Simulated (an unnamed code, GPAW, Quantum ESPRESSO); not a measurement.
# PdCoO2: valence-band photoemission, part 2 of 9

Aim: the valence spectrum of PdCoO2 from He I to hard X-rays, and which orbitals make each feature. Spin–orbit coupling is left out of the bands throughout.

unnamed code, Quantum ESPRESSO 7.5 and GPAW 26.7.0; DFT, LDA, plane-wave PAW, default files, scalar-relativistic (the session's first sound run).

So far: The starting structure; Self-consistent run, DOS and bands.

## Step 2: Self-consistent run, DOS and bands (continued)

The intensity has structure finer than the step of the table below, so its rows give means over 2 eV, whole bins alone (the curve runs from -22.1 to 1.43 eV). Peaks (eV: height): Pd L-beta2 -2.0: 100.0; Co L-alpha -0.7: 99.6; O K -5.7: 99.9, -0.6: 37.8; O K, E along x -5.6: 116, -0.6: 42.2; O K, E along y -5.6: 116, -0.6: 42.2.

Shapes are the site's partial DOS without matrix elements, which overweights lines from ligand s bands. Table of intensity by emission energy less the core level's binding energy, zero at the Fermi level; means over each step; values in % of the unpolarised maximum:

```
emission energy less the core level's binding energy (eV)  Pd L-beta2  Co L-alpha    O K  O K, E along x  O K, E along y  O K, E along z
                                                      -20        1.54       0.795  0.527           0.452           0.452           0.678
                                                      -18        1.73       0.998  0.540           0.466           0.466           0.688
                                                      -16        1.70       0.325  0.509           0.464           0.464           0.599
                                                      -14        2.16       0.281  0.770           0.699           0.699           0.913
                                                      -12        3.27       0.406   1.45            1.28            1.28            1.79
                                                      -10        6.04       0.922   4.32            3.49            3.49            5.98
                                                       -8        14.0        5.47   44.7            33.6            33.6            66.7
                                                       -6        29.1        14.9   91.1            96.7            96.7            80.1
                                                       -4        61.0        8.73   67.2            70.4            70.4            60.7
                                                       -2        93.3        32.6   20.9            23.1            23.1            16.6
                                                        0        48.3        45.2   16.7            17.8            17.8            14.2
```

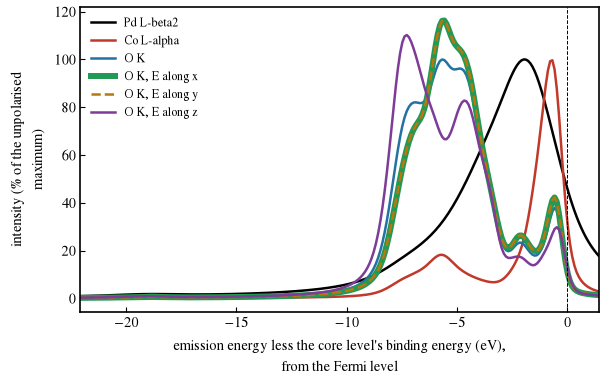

Intensity against emission energy less the core level's binding energy.

Sums over each group's atoms; left-over states aren't shared out by site. Site centres, by row:

```
group  element  shell  occupied states  centre of occupied part (eV)  centre up to the window's top (eV)
  Pd1       Pd     5s          0.01571                        -6.836                              -4.719
  Pd1       Pd     4d            9.034                        -2.807                              -2.398
  Co2       Co     4s            0.504                        -12.82                              0.4805
  Co2       Co     3d            7.505                        -2.533                              -1.564
   O3        O     2s            3.599                        -18.47                               -16.5
   O3        O     2p            9.758                        -5.221                              -3.978
```

Recipe: projected DOS times atomic cross section and asymmetry factor (unpolarised light, 54.7° from the beam), occupied states only, Fermi edge at 20 K, a Lorentzian width of 0.2 eV growing by 0.08 eV per eV of binding energy, and a resolution of 0.3 eV. Curves are cut 10 eV under the photon energy, above any shell that the free atom's threshold puts out of reach, or at the lower edge of the window: 11.2 eV at 21.2 eV, 22.1 eV at 60 eV, 22.1 eV at 250 eV, 22.1 eV at 1486.7 eV and 22.1 eV at 9251.7 eV. A star in tables and legends marks shells that hold the states left over by the projection (1.5 % of the filled ones), a stand-in for orbitals that the files don't project on. Matrix elements of the solid and inelastic losses aren't modelled, nor non-dipole terms, which matter above 3 keV.

How the area divides among the shells (%):

```
shell  21.2 eV  60 eV  250 eV  1486.7 eV  9251.7 eV
Pd 4d     43.5   32.9    24.1       65.0       58.7
Co 4s      0.0    0.1     0.2        0.7        5.4
Co 3d      9.2   32.0    53.3       17.0        4.4
 O 2s      0.0    4.9    10.9       14.4       29.9
 O 2p     47.2   30.1    11.5        2.7        0.9
```

The DOS rests on a finite mesh, so a small value at the Fermi level is uncertain. The starting moments died away, so the state found is non-magnetic. At the Fermi level the DOS is 0.73 states/eV a cell, and on the broadened curves Pd 4d holds 50 % of the total there.

## Step 3: With a Hubbard U

This step: DFT, LDA+U, plane-wave PAW, default files, scalar-relativistic (unnamed code).

Semilocal functionals spread d and f electrons too much; a Hubbard U localises them.

Contents of input.yaml:

```yaml
crystal:
  lattice:
    - [1.4224995077, 0.8212804737, 5.96]
    - [-1.4224995077, 0.8212804737, 5.96]
    - [0.0, -1.6425609474, 5.96]
  atoms:
    - { symbol: Pd, position: [0.0, 0.0, 0.0] }
    - { symbol: Co, position: [0.5, 0.5, 0.5], spin: 2.0 }
    - { symbol: O, position: [0.88785, 0.88785, 0.88785] }
    - { symbol: O, position: [0.11215, 0.11215, 0.11215] }
magnetization:
  spin_polarized: true
kpoints:
  mp_grid: { grid: [10, 10, 10] }
  band_path:
    path:
      - [[0.0, 0.0, 0.0], [0.5, 0.5, 0.5], [0.820674, 0.179326, 0.5]]
      - [[0.5, -0.179326, 0.179326], [0.5, 0.0, 0.0], [0.0, 0.0, 0.0], [0.339663, -0.339663, 0.0]]
      - [[0.660337, 0.0, 0.339663], [0.5, 0.0, 0.5], [0.0, 0.0, 0.0]]
    npoints: 12
scf:
  occupations: { method: fermi_dirac, width: 0.02 }
  n_extra_bands: 12
hamiltonian:
  xc: lda
  pseudopotentials: { kind: paw }
  hubbard: [{ species: Co, l: d, u_eff: 3.3 }]
output:
  forces: true
  stress: true
  dos:
    projected: true
    de: 0.05
    e_range: [-30, 12]
    nscf_kmesh: { grid: [18, 18, 18] }
  fatbands: true
```

The run is started by

```
dft run input.yaml --threads 4 --pin off --max-ram 8192MiB --backend cpu --events-out ev --progress --plain --runs-dir out
```

Numbers of over 12 decimals in the logs are rounded to 6 here.

The program printed:

```text
[...]
Pd: projections on atomic orbitals take those of the free atom [Ar 3d10] 4s2 4p6 4d10, of charge +0.00 (hamiltonian.pseudopotentials.projection_atoms); the dataset's partial waves leave at most 1.0e-5 of an orbital's norm unspanned inside its sphere
Co: projections on atomic orbitals take those of the free atom [Ne] 3s2 3p6 3d7 4s2, of charge +0.00 (hamiltonian.pseudopotentials.projection_atoms); the dataset's partial waves leave at most 1.4e-6 of an orbital's norm unspanned inside its sphere
O: projections on atomic orbitals take those of the free atom [He] 2s2 2p4, of charge +0.00 (hamiltonian.pseudopotentials.projection_atoms); the dataset's partial waves leave at most 1.9e-8 of an orbital's norm unspanned inside its sphere
[...]
Crystal: 4 atoms, lattice volume = 41.777 Å³
Basis set: ecut = 420 eV, 829 PW (Γ), FFT grids on a1−a3, a2−a3, a3
Bands: 36, of which v1, the nominal top of the filled ones, is band 24 counted from 1 (23 counted from 0)
Symmetry: 12 space group operations
[...]
k-points: 116 of 1000
[...]
Starting moments: Σ|m| = 2 μB on 1 of 4 sites
[...]
SCF iter   1: F=—  HF=-13022.783640 eV  |F-HF|=—  |Δ(HF+E_count)|=         —  Δρ=3.76e-1 (↑1.91e-1 ↓3.76e-1)  dr2=1.96e2  dr2_m=4.96e0  M=0.376 μB ∫|m|=0.604 μB  β_m=0.30  ethr=3.10e-3  ⟨swp⟩=5.3  Hψ=33621  notcnv=0  defer=12
[...]
SCF iter   9: F=—  HF=-13014.509988 eV  |F-HF|=—  |Δ(HF+E_count)|=   4.13e-2  Δρ=2.27e-2 (↑2.11e-2 ↓2.27e-2)  dr2=7.96e-4  dr2_m=1.83e-1  M=0.091 μB ∫|m|=0.359 μB  β_m=0.30  ethr=1.61e-5  ⟨swp⟩=2.3  Hψ=13723  notcnv=0  defer=1621
[...]
spin-set hold released at iteration 9 (site moments contracting): the magnetisation degrees of freedom join the quasi-Newton model from the next iteration; the mixer history was flushed
SCF iter  10: F=—  HF=-13014.536502 eV  |F-HF|=—  |Δ(HF+E_count)|=   2.65e-2  Δρ=1.80e-2 (↑1.72e-2 ↓1.80e-2)  dr2=4.79e-4  dr2_m=1.18e-1  M=0.081 μB ∫|m|=0.313 μB  β_m=0.55  ethr=1.69e-6  ⟨swp⟩=1.5  Hψ=11802  notcnv=0  defer=1601
[...]
SCF iter  24: F=-13014.585083 eV  HF=-13014.585083 eV  |F-HF|=2.55e-11  |Δ(HF+E_count)|=  1.31e-10  Δρ=3.12e-7 (↑2.41e-7 ↓3.12e-7)  dr2=5.39e-11  dr2_m=1.40e-11  M=0.000 μB ∫|m|=0.000 μB  ethr=1.00e-12  ⟨swp⟩=1.0  Hψ=18540  notcnv=0
SCF 1 converged in 24 iterations: F = -13014.585083 eV  dr2 = 5.39e-11
[...]
Symmetry: 1 space group operations
k-points: 504 of 1000 (time reversal used)
Starting moments: Σ|m| = 3 μB on 1 of 4 sites
SCF iter   1: F=—  HF=-13021.068307 eV  |F-HF|=—  |Δ(HF+E_count)|=         —  Δρ=4.08e-1 (↑1.51e-1 ↓4.08e-1)  dr2=1.72e2  dr2_m=1.06e1  M=0.660 μB ∫|m|=0.971 μB  β_m=0.30  ethr=3.10e-3  ⟨swp⟩=5.1  Hψ=144980  notcnv=0  defer=43
[...]
SCF iter  13: F=—  HF=-13014.585706 eV  |F-HF|=—  |Δ(HF+E_count)|=   3.19e-4  Δρ=1.81e-3 (↑1.81e-3 ↓1.80e-3)  dr2=5.89e-3  dr2_m=1.18e-4  M=-0.061 μB ∫|m|=0.069 μB  β_m=0.76  ethr=4.23e-5  ⟨swp⟩=2.0  Hψ=34266  notcnv=0  defer=7311
an SCF from ferromagnetic starting moments (0.00, 3.00, 0.00, 0.00 Bohr magnetons, atom by atom) was given up at its iteration 13, no further under the state that the run had reached than its residuals left open, since its moments had collapsed: that state stands; the SCF set out from the atoms and, under a Hubbard term, can stand on another filling of the shells than the run's state, so that by this SCF it is not known whether that order lies lower
[...]
NSCF: frozen V_eff on 87 k-points
[...]
SCF converged after 24 iterations
Magnetization: 0.0000 μB (23.5000 up, 23.5000 down)
Absolute magnetization: 0.0000 μB (∫|ρ↑−ρ↓|, with the PAW one-centre terms)
[...]
Per-site moments (μB) at R_I (Å): [(3.71638198245319e-6, 0.827162), (-1.2432647571350858e-6, 0.787881), (1.200852607949084e-6, 0.787881), (1.2008526079054614e-6, 0.787881)]
Free energy (F): -13014.585083 eV
[...]
Internal energy: -13014.581364 eV  (E = F + TS)
E sigma→0 (E₀):  -13014.583223 eV
Entropy (-TS):   -0.003719 eV (-0.930 meV/atom)
Fermi energy:    13.957331 eV
[...]
--- Forces (eV/Å), atoms counted from 1 ---
  atom   1  Pd     0.00000000     0.00000000     0.00000000
  atom   2  Co    -0.00000000     0.00000000    -0.00000000
  atom   3  O      0.00000000    -0.00000000    -0.15021366
  atom   4  O      0.00000000     0.00000000     0.15021366
  max |Σ_I F_I| component: 1.81e-31 eV/Å
--- Stress (GPa, compression-positive) ---
      -12.917613       0.000000       0.000000
        0.000000     -12.917613      -0.000000
        0.000000      -0.000000     -19.071478
  P = ⅓ Tr σ = -14.9689 GPa (-149.689 kbar)
--- Band table (eV; the first three rows and the last of 232) ---
  k-point 0 ↑: bands = [... 20 lower, 11.5082, 11.9837, 12.5585, 12.5585, 16.3100, 16.3100, 16.9041, 20.3927, ... 8 higher]
  k-point 1 ↑: bands = [... 20 lower, 11.7659, 12.0640, 12.4286, 12.6683, 16.0661, 16.2394, 17.0706, 20.8888, ... 8 higher]
  k-point 2 ↑: bands = [... 20 lower, 12.0988, 12.1412, 12.3825, 12.8923, 15.6457, 16.0885, 17.3723, 22.0338, ... 8 higher]
  k-point 115 ↓: bands = [... 20 lower, 11.4654, 12.5248, 13.3400, 13.3400, 16.0316, 16.0316, 18.1153, 19.2761, ... 8 higher]
Occupation matrices written to <dir>
```

The job ended after 28 s (4 threads of AMD EPYC 9B45 (Zen 5), shared host; peak memory 1.5 GiB; 1.8 min of CPU time).

This step gave:

- free energy: -13014.5851 eV
- energy at zero smearing: -13014.5832 eV
- smearing term TS: 0.003719 eV
- Fermi energy: 13.96 eV
- pressure: -14.97 GPa
- share of occupied states in no projected shell: 0.0148 of the occupied states in the window
- DOS at the Fermi level: 0.553 states/eV/cell

Electronic bands along the path, in eV, zero at the Fermi level; # counts the bands kept:

```
     point  up #12  up #13  up #14  up #15  down #12  down #13  down #14  down #15
         Γ   -1.91   -1.33   -1.33    2.42     -1.91     -1.33     -1.33      2.42
         T   -1.37   -0.55   -0.55    2.14     -1.37     -0.55     -0.55      2.14
        H2   -1.51   -1.46    0.51    1.75     -1.51     -1.46      0.51      1.75
jump to H0   -1.51   -1.46    0.51    1.75     -1.51     -1.46      0.51      1.75
         L   -1.14   -0.23    0.92    1.73     -1.14     -0.23      0.92      1.73
         Γ   -1.91   -1.33   -1.33    2.42     -1.91     -1.33     -1.33      2.42
        S0   -1.66   -1.37    0.50    1.76     -1.66     -1.37      0.50      1.76
jump to S2   -1.66   -1.37    0.50    1.76     -1.66     -1.37      0.50      1.76
         F   -1.55   -0.23    0.39    2.33     -1.55     -0.23      0.39      2.33
         Γ   -1.91   -1.33   -1.33    2.42     -1.91     -1.33     -1.33      2.42
```

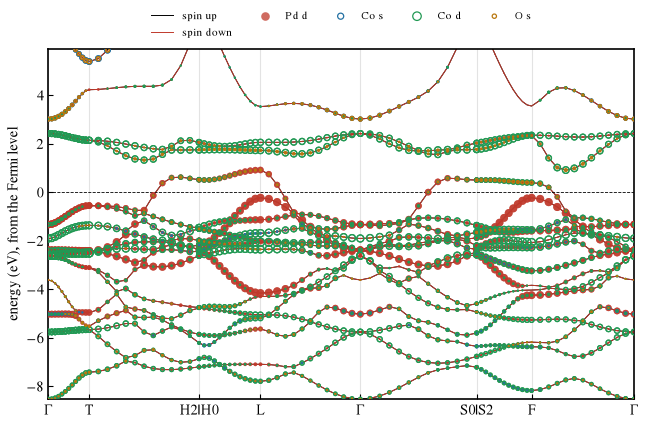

Electronic bands along the path; the two colours are the two spins; dots are coloured as in the legend, and their area grows with the weight.

This run's widths, added to any smearing of the DOS itself: Gaussian 0.15 eV, Lorentzian 0.05 eV. Table of intensity by binding energy, zero at the Fermi level; values in % of the maximum within 13 eV:

```
binding energy (eV)  21.2 eV  40.8 eV  100 eV  1486.7 eV  5950 eV
                0.0     3.89     3.48   0.855       3.84     4.69
                2.5     46.8     47.1    41.9       48.6     49.7
                5.0     41.0     28.4    22.7       18.0     19.0
                7.5     30.2     19.2    18.2       9.32     9.60
               10.0    0.111   0.0797  0.0679     0.0557   0.0620
               12.5        -   0.0330  0.0290     0.0304   0.0392
               15.0        -   0.0226  0.0256     0.0352   0.0569
               17.5        -   0.0685   0.148      0.257    0.490
               20.0        -     1.02    2.31       5.11     12.1
```

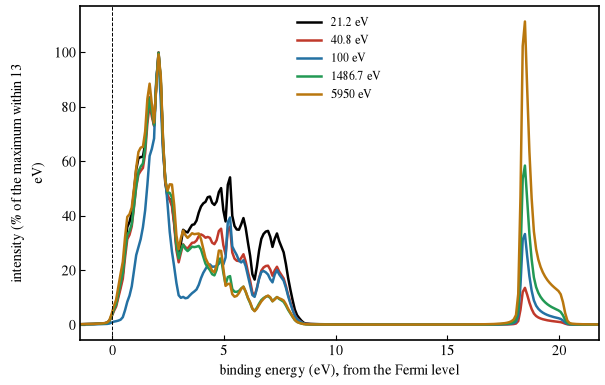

Intensity against binding energy.

Spectra as before, but with a recipe of its own (widths, and in some runs the light), which changes peak heights and what is resolved: Gaussian 0.15 eV, Lorentzian 0.05 eV plus 0 times the binding energy, unpolarised light, analyser at 45°, Fermi edge at 300 K; some photon energies differ too.

The two runs compared:

```
                               quantity  this run  base run  difference
DOS at the Fermi level (states/eV/cell)     0.553    0.7345      -0.181
```

No moment survives the cycle: this start ends non-magnetic.

[end of part 2 of 9]

[Logs are printed without paths, hosts, clocks, repeated set-up lines and the standing remarks that a program may print on its own settings, such as how far it seeks lower states.]

[Hosts, paths, dates, database ids (printed as entryN), source tags and the programs' standing remarks are cut or masked in the printed files.]

[Maps of the electrostatic potential energy from the unnamed code leave out the sawtooth potential of an applied field or a dipole correction, so their vacuum need not be flat; work functions include it.]

[Peak lists hold at most the 14 tallest peaks of each spectrum; further lines can be left out.]
